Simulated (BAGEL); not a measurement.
**CH6Ge (methyl germane): PBE0/def2-SVP (density fitting with qzvpp-jkfit)**

Aim: energy and gradient of CH6Ge (methyl germane). 

The results are computed with BAGEL 1.2.2.

4 further runs of the same task are left out: 3 that didn't finish, 1 set aside as unsound or not needed.

**What was measured.**

NIST CCCBDB quotes, for the gas: dipole moment 0.64 D.

The runs below are set against these values where they give the same quantity.

## (1) Starting point

CH6Ge has 8 atoms, charge 0, and is taken as a singlet. SMILES: `[CH3][GeH3]`. The coordinates come from a PBE0-D4/def2-TZVP relaxation.

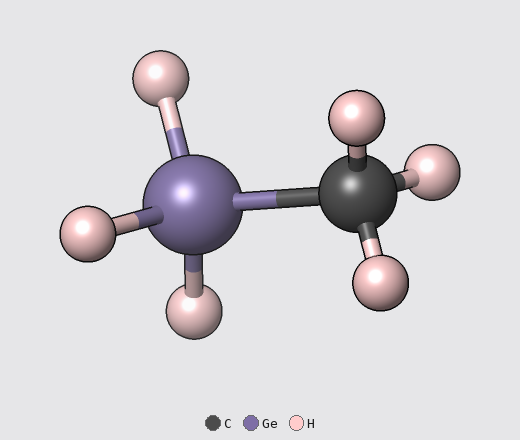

The structure, seen from a chosen angle (carbon dark grey, germanium purple, hydrogen pink).

## (2) Energy and forces at PBE0/def2-SVP (density fitting with qzvpp-jkfit)

Contents of dft.json:

```json
{ "bagel": [

{
  "title": "molecule",
  "basis": "svp",
  "df_basis": "qzvpp-jkfit",
  "angstrom": false,
  "geometry": [
    { "atom": "C", "xyz": [    -0.58751585,     0.35961488,    -1.83567996 ] },
    { "atom": "Ge", "xyz": [     0.56105969,    -0.34374118,     1.60003111 ] },
    { "atom": "H", "xyz": [    -2.60801102,     0.76382730,    -1.84531756 ] },
    { "atom": "H", "xyz": [     0.41347208,     1.98836983,    -2.60479849 ] },
    { "atom": "H", "xyz": [    -0.23545988,    -1.26498267,    -3.05379742 ] },
    { "atom": "H", "xyz": [     0.05801459,     1.94301640,     3.32610695 ] },
    { "atom": "H", "xyz": [     3.41492408,    -0.90631265,     1.62081810 ] },
    { "atom": "H", "xyz": [    -0.84225093,    -2.64788425,     2.68737952 ] }
  ]
},

{
  "title": "force",
  "method": [
    {
      "title": "ks",
      "xc_func": "pbe0"
    }
  ]
}

]}
```

Started as:

```
$ BAGEL_NUM_THREADS=1 BAGEL dft.json > dft.out
```

Log:

```text
* using 1 threads per process

  ===============================================================
  ===============================================================

  *** Geometry ***

  { "atom" : "C", "xyz" : [     -0.587516,      0.359615,     -1.835680 ] },
  { "atom" : "Ge", "xyz" : [      0.561060,     -0.343741,      1.600031 ] },
  { "atom" : "H", "xyz" : [     -2.608011,      0.763827,     -1.845318 ] },
  { "atom" : "H", "xyz" : [      0.413472,      1.988370,     -2.604798 ] },
  { "atom" : "H", "xyz" : [     -0.235460,     -1.264983,     -3.053797 ] },
  { "atom" : "H", "xyz" : [      0.058015,      1.943016,      3.326107 ] },
  { "atom" : "H", "xyz" : [      3.414924,     -0.906313,      1.620818 ] },
  { "atom" : "H", "xyz" : [     -0.842251,     -2.647884,      2.687380 ] },

  Number of auxiliary basis functions:      449

  Since a DF basis is specified, we compute 2- and 3-index integrals:
    o Being stored without compression. Storage requirement is 0.021 GB

  Number of basis functions:       76
  Number of electrons      :       44

    * METHOD: MOLECULE                             0.17

  The gradients will be computed analytically.

  *** Kohn-Sham DFT ***

    * Removing 12867 points whose weight is below 1.00e-10
    * Grid points: 106381

  === Nuclear Repulsion ===
   119.9949069800

       - DIIS with orbital gradients will be used.

  === KS iteration (pbe0 / svp) ===
      0      -2061.33656434          0.07956196           0.32
      1      -1800.20946937          0.25251852           0.31
      2      -2024.67708764          0.09009502           0.30
      3      -1984.39406777          0.31316202           0.30
      4      -1993.99083064          0.27186105           0.30
      5      -1997.05589555          0.24661968           0.29
      6      -1997.97292346          0.24262335           0.29
      7      -1994.07210632          0.28006579           0.29
      8      -2029.48753617          0.12156538           0.29
      9      -2031.42664796          0.23223224           0.29
     10      -2022.88168288          0.25810094           0.29
     11      -2006.36326027          0.22460468           0.29
     12      -2004.82019504          0.22019807           0.29
     13      -2005.62331536          0.22147849           0.30
     14      -2068.41566438          0.13269280           0.30
     15      -2115.73126384          0.08531145           0.29
     16      -2117.17033110          0.05288953           0.30
     17      -2117.74706424          0.03067556           0.29
     18      -2118.04436714          0.01274843           0.29
     19      -2118.09840196          0.00264497           0.29
     20      -2118.10100691          0.00052511           0.29
     21      -2118.10111453          0.00009398           0.29
     22      -2118.10111759          0.00001059           0.29
     23      -2118.10111762          0.00000589           0.30
     24      -2118.10111763          0.00000060           0.30
     25      -2118.10111763          0.00000025           0.30
     26      -2118.10111763          0.00000004           0.30
     27      -2118.10111763          0.00000001           0.30
     28      -2118.10111763          0.00000000           0.30
    * SCF iteration converged.

    * Permanent dipole moment:
           (    0.090008,    -0.055002,     0.269127) a.u.

  * Nuclear energy gradient

    o Atom   0
        x         -0.0019393829
        y          0.0012233631
        z         -0.0056109173
    o Atom   1
        x          0.0001787089
        y         -0.0001330797
        z          0.0005140497
    o Atom   2
        x          0.0060057688
        y         -0.0012068204
        z          0.0000581345
    o Atom   3
        x         -0.0029338804
        y         -0.0048062389
        z          0.0022971872
    o Atom   4
        x         -0.0010256470
        y          0.0047259244
        z          0.0035871556
    o Atom   5
        x          0.0001272344
        y         -0.0006220981
        z         -0.0004956689
    o Atom   6
        x         -0.0007932604
        y          0.0001626224
        z         -0.0000253637
    o Atom   7
        x          0.0003941211
        y          0.0006548185
        z         -0.0003305359
  * Gradient computed with                              3.63

    * METHOD: FORCE                               12.68

  ===============================================================
```

It took 13 s on 1 thread of Arm Neoverse V2, shared host; peak memory 0.98 GiB.

## (3) Results

Level: PBE0/def2-SVP (density fitting with qzvpp-jkfit).

| quantity | value |
| --- | --- |
| total energy | -2118.10112 Eh |
| dipole moment | 0.73 D |
| largest force on an atom | 0.315 eV/Å |

**Reading.** The largest force is 0.32 eV/Å: the shape isn't a stationary point for this species at this level. Experiment gives 0.64 D for the dipole moment (NIST CCCBDB), so the computed value is 0.09 D (15 %) too high.
